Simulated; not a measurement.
Band-structure calculation, with input and output: InSe

InSe (slab, 4 atoms in the cell), computed with DFT PBE+D3(BJ), scalar-relativistic, plane waves, PAW, no spin polarisation.

The structure derives from an entry of the Crystallography Open Database. It belongs to a series of runs on one base structure; here: field of +0.20 V/A along the normal, atoms held.

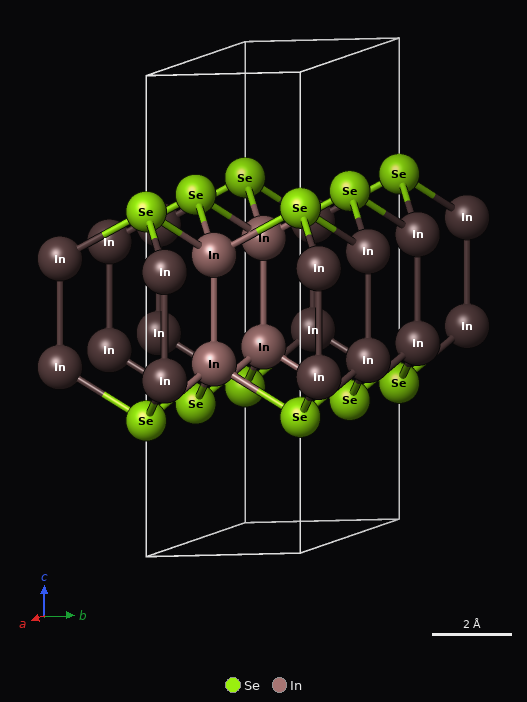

The structure (ball-and-stick view of the 2 × 1 repeat of the cell, with the vacuum cut short, seen slightly off an axis; neighbours outside the cell are drawn fainter). An atom can appear more than once, as a periodic image.

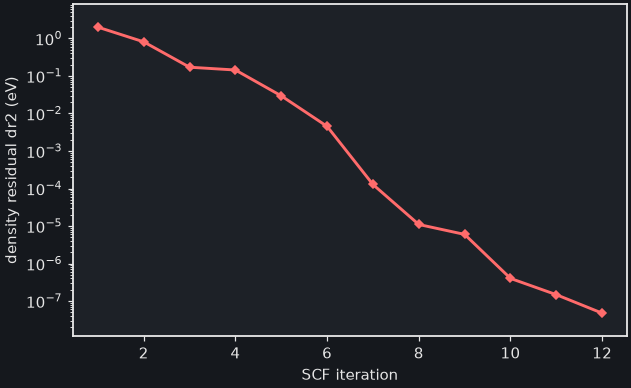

Convergence of the self-consistent field: density residual dr2 against the SCF iteration. The residual falls at every step.

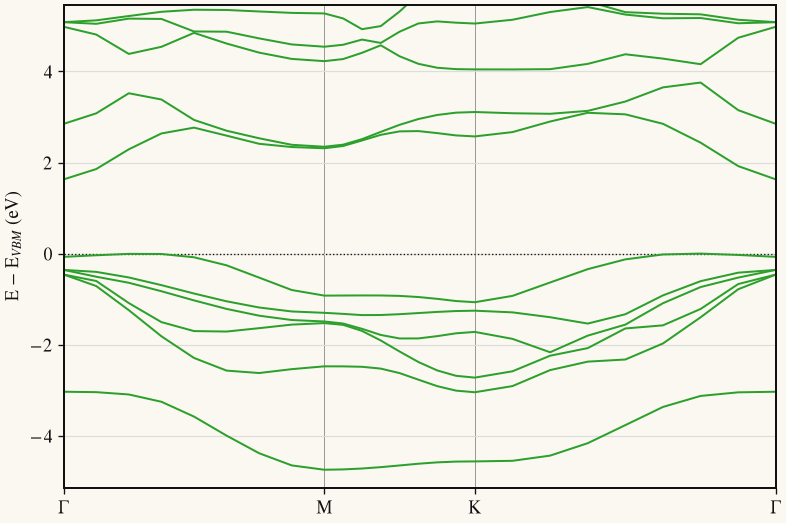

Band structure along Γ–M–K–Γ, with energies from the valence-band top. There is a gap of 1.63 eV on this path, indirect, from between K and Γ to Γ.

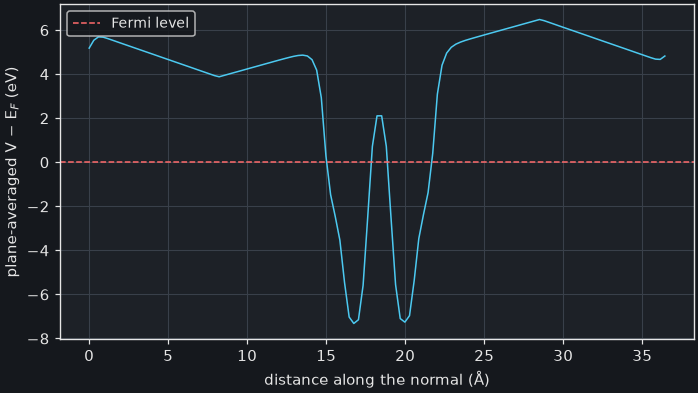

Plane average of the electrostatic potential energy of an electron across the cell, from the Fermi level.

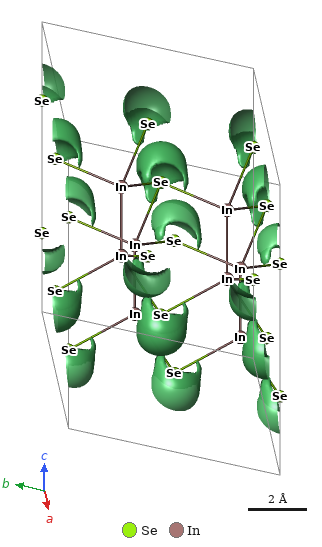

Isosurface of the ELF at 0.8 (green), seen at an oblique angle. Core shells and regions of very low density are left out. Sticks mark near contacts. Values along the shortest contacts: In–Se (2.66 Å): the ELF is about 0.50 at the midpoint. In–In (2.79 Å): the ELF is about 0.55 at the midpoint. In a PAW calculation such maps are meaningful between the atoms, not at the nuclei.

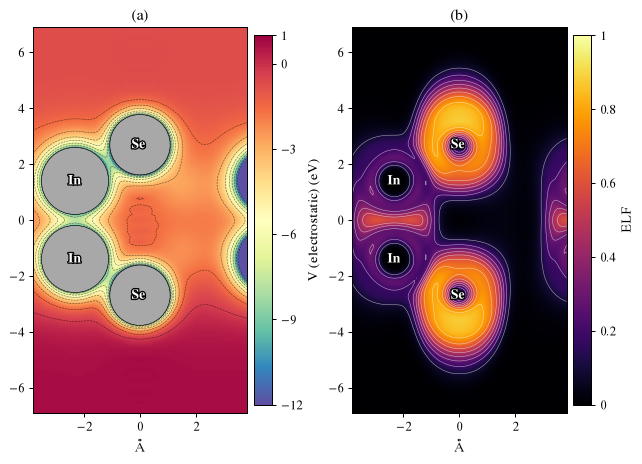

(a) electrostatic potential (local pseudopotential plus Hartree) felt by an electron; (b) ELF on the (110) plane of the calculation cell, a cut from vacuum to vacuum. Grey discs, where drawn, cover atomic cores. In–Se (2.66 Å): the ELF is about 0.50 at the midpoint. In–In (2.79 Å): the ELF is about 0.55 at the midpoint.

The input and output of the run follow.

### Input
```yaml
crystal:
  lattice:
    - [4.0265600847, 0.0, 0.0]
    - [-2.0132800424, 3.4871033232, 0.0]
    - [0.0, 0.0, 36.7211901288]
  atoms:
    - { symbol: Se, position: [0.0, 0.0, 0.4266547739] }
    - { symbol: In, position: [0.6666666667, 0.3333333333, 0.4619360802] }
    - { symbol: In, position: [0.6666666667, 0.3333333333, 0.5380362293] }
    - { symbol: Se, position: [0.0, 0.0, 0.5733174808] }
  periodic: [true, true, false]
basis:
  ecutwfc: 420
kpoints:
  mp_grid: { grid: [12, 12, 1] }
  band_path:
    path:
      - [0, 0, 0]
      - [0.5, 0, 0]
      - [0.3333333333333, 0.3333333333333, 0]
      - [0, 0, 0]
    npoints: 8
hamiltonian:
  xc: pbe
  dispersion: d3bj
scf:
  occupations: { method: gaussian, width: 0.02 }
output:
  forces: true
  stress: true
  eigenvalues: true
  write_density: true
  write_potential: true
  elf: true
  volumetric_format: npy
efield:
  axis: 3
  amplitude: 0.2
```

Command:
```bash
dft run input.yaml --threads 2 --pin off --max-ram 5120MiB --backend cpu --events-out ev --progress --plain --runs-dir out
```

### Output
```
Engine: dft, x86_64-unknown-linux-gnu
Pseudopotentials: kind: paw
Pseudopotential: Se, paw, valence charge 16, recommended cutoff 420 eV (normal), Se.paw
Pseudopotential: In, paw, valence charge 13, recommended cutoff 420 eV (normal), In.paw
Functional definition: PBE
  parameter kappa = 0.804
  parameter beta = 0.06672455060314922
  exchange = pbe_x(kappa = kappa, mu = beta*pi^2/3)
  correlation = pbe_c(beta = beta)
Crystal: 4 atoms, lattice volume = 515.603 Å³
Basis set: ecut = 420 eV, 10107 PW (Γ), exchange–correlation on 54×54×500 points (8 copies of the dense FFT grid, shifted against one another)
Bands: 35, of which v1, the nominal top of the filled ones, is band 29 counted from 1 (28 counted from 0)
Symmetry: 6 space group operations
k-points: 19 of 144 (time reversal used)
Non-local potential: Se, projectors of the file, l = 0: 2, l = 1: 2, l = 2: 3, l = 3: 1
Non-local potential: In, projectors of the file, l = 0: 2, l = 1: 2, l = 2: 2, l = 3: 2
PAW form: soft (Blöchl's): semilocal exchange-correlation on the pseudo side does not see the compensation charge
PAW one-centre angular grid: Se, 590 points (default); XC on 64 Gauss nodes
PAW one-centre angular grid: In, 590 points (default); XC on 64 Gauss nodes
Initial density: superposition of atomic densities (neutral atoms: chi_scale 0, normalization atom, screened)
Initial wavefunctions: pseudopotential atomic-orbital guess
Functional: x = pbe(κ = 0.804, μ = 0.2195149727645171), c = pbe(β = 0.06672455060314922)
SCF iter   1: F=—  HF=-22137.294867 eV  |F-HF|=—  |Δ(HF+E_count)|=         —  Δρ=1.43e-2  dr2=2.00e0  ethr=3.10e-3  p=0.117 e·Å  V_vac-E_F(+/−)=6.87/4.43 eV  ⟨swp⟩=14.1  Hψ=3970  notcnv=0
efield: sawtooth ramp at fractional position 0.7772 (placed from the atoms, in the widest stretch of the axis that holds none; the zero of the levels goes with the place), width 0.4455; the density the first Hamiltonian is built on has a dipole p = 0.117 e·Å; `efield.dipole_correction` is off, so that where the cell repeats along the axis the dipole's images put a field D = 4.10e-2 V/Å through it; the planar-averaged density in the ramp window peaks in size at 9.1e-6 e/Å³
preconditioner: auto → Resta (q_TF=auto, 1.896 Å⁻¹)  ε∞=1.6  [insulator: Δε(μ)=1.717 eV  Ē_g=13.532 eV  σ=0.020 eV  W_gap=1.00  n_scr=64 (ndim 8)  ℏωp=10.1 eV  f_vac=0.749  D(μ)=0.00/eV (n_scr^D=0)  ε∞_Penn≈1.6  vacuum switching on, ρ_ref=1.3e-2 e/Å³]
SCF iter   2: F=—  HF=-22136.940061 eV  |F-HF|=—  |Δ(HF+E_count)|=   3.55e-1  Δρ=7.63e-3  dr2=8.11e-1  ethr=3.10e-3  p=0.104 e·Å  V_vac-E_F(+/−)=7.05/4.44 eV  ⟨swp⟩=4.4  Hψ=1368  notcnv=0  defer=24
SCF iter   3: F=—  HF=-22136.837696 eV  |F-HF|=—  |Δ(HF+E_count)|=   1.02e-1  Δρ=4.51e-3  dr2=1.71e-1  ethr=1.40e-3  p=0.128 e·Å  V_vac-E_F(+/−)=6.31/4.02 eV  ⟨swp⟩=3.7  Hψ=1153  notcnv=0  defer=23
SCF iter   4: F=—  HF=-22136.836653 eV  |F-HF|=—  |Δ(HF+E_count)|=   1.04e-3  Δρ=2.22e-3  dr2=1.44e-1  ethr=2.94e-4  p=0.077 e·Å  V_vac-E_F(+/−)=6.66/3.71 eV  ⟨swp⟩=3.8  Hψ=1144  notcnv=0  defer=24
SCF iter   5: F=—  HF=-22136.825149 eV  |F-HF|=—  |Δ(HF+E_count)|=   1.15e-2  Δρ=1.03e-3  dr2=2.95e-2  ethr=2.48e-4  p=0.130 e·Å  V_vac-E_F(+/−)=6.29/4.02 eV  ⟨swp⟩=3.4  Hψ=948  notcnv=0  defer=23
SCF iter   6: F=—  HF=-22136.823506 eV  |F-HF|=—  |Δ(HF+E_count)|=   1.64e-3  Δρ=4.70e-4  dr2=4.53e-3  ethr=5.09e-5  p=0.119 e·Å  V_vac-E_F(+/−)=6.34/3.93 eV  ⟨swp⟩=2.7  Hψ=904  notcnv=0  defer=23
SCF iter   7: F=—  HF=-22136.823459 eV  |F-HF|=—  |Δ(HF+E_count)|=   4.77e-5  Δρ=1.24e-4  dr2=1.28e-4  ethr=7.80e-6  p=0.113 e·Å  V_vac-E_F(+/−)=6.36/3.88 eV  ⟨swp⟩=2.6  Hψ=1102  notcnv=0  defer=23
SCF iter   8: F=—  HF=-22136.823503 eV  |F-HF|=—  |Δ(HF+E_count)|=   4.44e-5  Δρ=5.16e-5  dr2=1.10e-5  ethr=2.21e-7  p=0.113 e·Å  V_vac-E_F(+/−)=6.36/3.87 eV  ⟨swp⟩=2.6  Hψ=1219  notcnv=0  defer=23
SCF iter   9: F=—  HF=-22136.823527 eV  |F-HF|=—  |Δ(HF+E_count)|=   2.41e-5  Δρ=2.96e-5  dr2=5.98e-6  ethr=1.90e-8  p=0.113 e·Å  V_vac-E_F(+/−)=6.36/3.87 eV  ⟨swp⟩=3.0  Hψ=1513  notcnv=0  defer=23
SCF iter  10: F=—  HF=-22136.823525 eV  |F-HF|=—  |Δ(HF+E_count)|=   2.43e-6  Δρ=7.77e-6  dr2=4.02e-7  ethr=1.03e-8  p=0.113 e·Å  V_vac-E_F(+/−)=6.36/3.87 eV  ⟨swp⟩=2.3  Hψ=1128  notcnv=0  defer=23
SCF iter  11: F=—  HF=-22136.823524 eV  |F-HF|=—  |Δ(HF+E_count)|=   3.31e-7  Δρ=3.27e-6  dr2=1.48e-7  ethr=1.72e-10  p=0.113 e·Å  V_vac-E_F(+/−)=6.36/3.87 eV  ⟨swp⟩=24.7  Hψ=7556  notcnv=0
SCF iter  12: F=-22136.823524 eV  HF=-22136.823524 eV  |F-HF|=3.70e-8  |Δ(HF+E_count)|=   2.64e-9  Δρ=1.48e-6  dr2=4.76e-8  ethr=1.72e-10  p=0.113 e·Å  V_vac-E_F(+/−)=6.36/3.87 eV  ⟨swp⟩=12.3  Hψ=4814  notcnv=0
SCF 1 converged in 12 iterations: F = -22136.823524 eV  dr2 = 4.76e-8
  greatest PAW one-centre occupation: 1.000 electrons in one spin orbital (limit 2), on the Se atom at site 3 (counted from 0), in its partial waves of l = 2
NSCF: frozen V_eff on 25 k-points
efield: sawtooth ramp at fractional position 0.7772 (kept from the solve that this one continues, or follows in the run), width 0.4455; the density the first Hamiltonian is built on has a dipole p = 0.113 e·Å; `efield.dipole_correction` is off, so that where the cell repeats along the axis the dipole's images put a field D = 3.97e-2 V/Å through it; the planar-averaged density in the ramp window peaks in size at 8.0e-6 e/Å³
WARN: The output density's exchange-correlation potential varies sharply where the density is thin. Do not read a vacuum level from v_tot or v_xc, or from such a field of the output density. On a cell that repeats whose density bears no net charge and no dipole along the vacuum's axis use v_es (v_loc + v_h of the components); under efield.dipole_correction with no amplitude use v_es + v_field, which holds any external_charges[].barrier, or the levels of the report's work_function block, which leave it out; under a non-zero efield.amplitude the vacuum is tilted and has no level; on a cell that repeats and bears such a dipole with no correction it is tilted too, and efield.dipole_correction with no amplitude gives each side of its ramp a level where efield: is served; in a cell that repeats whose density bears a net charge (total_charge, or a fill off its count) it is curved and has none; of a slab under crystal.periodic whose density bears no net charge use v_es, which has a level on each side, short of where the two are joined; of another it falls or rises all the way out and has none; of a slab beside external_charges read slab_vacuum_level instead, which it has where they leave it neutral. The grid or the basis barely resolves most such structure, and the values can differ between equally converged runs; as a rule a tighter scf.convergence.dr2_threshold does not remove it. Where the density itself ripples (under the LDA too) a higher basis.ecutwfc lessens it. The files hold the spikes' plane waves up to the density's cutoff. Files: v_tot_of_output_density and the like, and their columns of v_z.tsv (output.write_potential); v_xc_of_output_density and the like, and their columns of v_comp_z.tsv (output.write_potential_components). Measured: with its Gaussian average of σ = 0.25 Å subtracted twice, the exchange-correlation potential is over 0.1 eV at 6 of the grid points where the equally averaged density (valence and model cores) is under 1e-3 e/Å³, and 0.132 eV at the most among them, at an averaged density of 1.2e-9 e/Å³. See output.write_potential in the manual, Limitations
SCF converged after 12 iterations
Free energy (F): -22136.823524 eV
Harris-Foulkes:  -22136.823524 eV  (|F-HF|=3.70e-8)
Internal energy: -22136.823524 eV  (E = F + TS)
E sigma→0 (E₀):  -22136.823524 eV
Fermi energy:    -5.181054 eV
Dipole field:    D = 0.039612 V/Å  (p = 0.112870 e·Å, saw-weighted)
Work function:   not extracted (applied field tilts the vacuum); planar V_es + V_field profile in the machine report
Levels:          The Fermi level and band energies are counted from a zero that moves with the ramp; work functions are not
--- Per-component energies (eV) ---
  E_band       = -1634.804202
  E_kinetic    = 721.800332
  E_local      = -150693.388658  (includes V_loc(G=0)·N_el)
  E_nonlocal   = -457.049733
  E_hartree    = 74678.506566
  E_xc         = -638.185365
  E_vxc        = -393.745550  (∫ρ·V_xc dr)
  E_paw        = -12132.830897  (= ΣΔE_a)
  E_vpaw       = -169.436004  (= ΣTr[D̂ρ^β])
  E_aug_tail   = -0.001150  (compensation charges beyond the density's cutoff)
  E_efield     = -0.022574  (sawtooth field / dipole correction)
  E_vefield    = -0.022569  (∫n·V_field dr)
  E_ewald      = 66385.233837
  E_disp       = -0.885882  (pairwise vdW)
  E_smearing   = -0.000000  (= −TS)
  E_closure    = -0.000000  (closes the sum)
  Σ components = -22136.823524   (vs F -22136.823524, Δ=0.00e0)
--- Forces (eV/Å), atoms counted from 1 ---
  atom   1  Se    -0.00000000     0.00000000    -0.03475411
  atom   2  In     0.00000000    -0.00000000     0.03249828
  atom   3  In     0.00000000    -0.00000000     0.03508895
  atom   4  Se    -0.00000000     0.00000000    -0.03281422
  max |Σ_I F_I| component: 1.89e-5 eV/Å
--- 2D stress c σ (N/m, compression-positive) ---
        0.011102      -0.000000       0.000000
       -0.000000       0.011102       0.000000
        0.000000       0.000000       0.000000
  P = ½ c Tr σ = 0.0111 N/m
--- Band table (eV; the first three rows and the last of 19) ---
  k-point 0: bands = ["-52.6549", "-52.6549", "-52.6256", "-52.6256", "-52.6146", "-52.6032", "-52.6032", "-52.5754", "-52.5754", "-52.5649", "-20.0049", "-19.8226", "-19.8226", "-19.7459", "-19.7459", "-19.7182", "-19.7182", "-19.5512", "-19.5512", "-19.5205", "-18.5069", "-18.3604", "-11.3361", "-9.0303", "-6.4559", "-6.4559", "-6.3542", "-6.3542", "-6.0683", "-4.3666", "-3.1474", "-1.0153", "-0.9142", "-0.9142", "-0.2903"]
  k-point 1: bands = ["-52.6549", "-52.6549", "-52.6256", "-52.6256", "-52.6146", "-52.6032", "-52.6032", "-52.5754", "-52.5754", "-52.5649", "-20.0043", "-19.8464", "-19.8214", "-19.7637", "-19.7423", "-19.7283", "-19.7139", "-19.5713", "-19.5518", "-19.4938", "-18.4369", "-18.2939", "-11.2995", "-9.0492", "-6.8701", "-6.7513", "-6.5407", "-6.4316", "-6.0195", "-3.9993", "-2.7648", "-1.3360", "-0.9198", "-0.8458", "-0.2337"]
  k-point 2: bands = ["-52.6549", "-52.6549", "-52.6256", "-52.6256", "-52.6145", "-52.6032", "-52.6032", "-52.5754", "-52.5754", "-52.5649", "-20.0065", "-19.8995", "-19.8222", "-19.8191", "-19.7375", "-19.7316", "-19.7015", "-19.5894", "-19.5534", "-19.4600", "-18.2473", "-18.1127", "-11.2124", "-9.1792", "-7.6259", "-7.3827", "-6.7574", "-6.6290", "-5.9987", "-3.4539", "-2.4839", "-1.5825", "-0.7849", "-0.7134", "-0.5329"]
  k-point 18: bands = ["-52.6548", "-52.6548", "-52.6256", "-52.6256", "-52.6144", "-52.6031", "-52.6031", "-52.5754", "-52.5754", "-52.5647", "-20.1160", "-20.0115", "-19.9472", "-19.8415", "-19.7310", "-19.7040", "-19.6664", "-19.5857", "-19.5836", "-19.3856", "-17.2444", "-17.1554", "-11.3519", "-10.5600", "-9.0414", "-8.7199", "-7.7160", "-7.2503", "-7.0644", "-3.4231", "-2.8867", "-1.9506", "-0.9441", "0.4242", "1.4688"]
```

### Results in brief

| quantity | value |
| --- | --- |
| outcome | converged |
| electrons treated | 58 |
| free energy | −22136.8235 eV |
| Fermi energy | −5.181 eV |
| gap on the k-point mesh | 1.63 eV |
| gap on the band path | 1.63 eV |
| largest force (length of the vector) | 0.035 eV/Å |
| hardware | 2 threads of Intel Xeon (Granite Rapids), 96 GiB of memory available, shared host |
| wall time | 23 s (CPU time 41 s) |
| peak memory | 0.83 GiB |

The program warns: the exchange-correlation potential is rough where the density is thin.
